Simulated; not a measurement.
# Density of states and valence spectrum of NbAs

NbAs (space group I4₁md, No. 109), a = 3.452 Å and c = 11.680 Å. Computed with PBE (a plane-wave cutoff of 1143 eV and 14 × 14 × 14 k-points); the density of states was taken on 24 × 24 × 24 k-points. Each shell's density of states is weighted with its atomic cross section and its angular factor (unpolarised light, analyser at 60°) and broadened (Gaussian of 0.3 eV, Lorentzian of 0.2 eV growing by 0.03 eV per eV of depth).

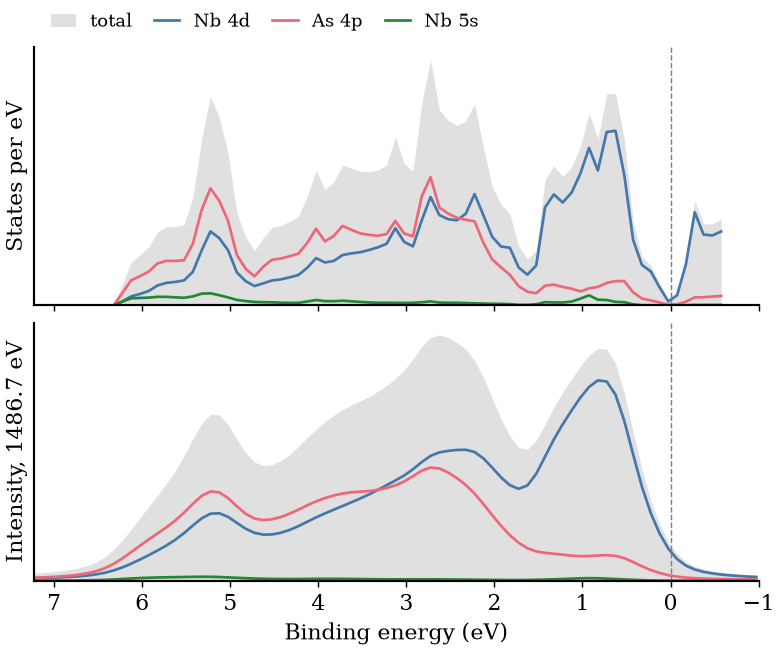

Of the intensity that the plotted states yield at 1486.7 eV no shell's share differs by more than 8 points from its share of the states, so the spectrum follows the density of states. In the plot the spectrum peaks at 0.8 eV (Nb 4d, 86 %), 2.6 eV (Nb 4d, 52 %) and 5.2 eV (As 4p, 54 %). Another strong line lies outside the plot: As 4s at 11.0 eV.

Measured spectra hold satellites and a background too, and their peaks are shifted by self-energy effects.

The run (SCF, bands and DOS, PBE, NbAs, 4 atoms, k-mesh 14×14×14, cutoff 1142.9 eV, dense mesh 24×24×24) took 6 min on 2 threads of Intel Xeon Platinum 8488C (Sapphire Rapids), shared host.
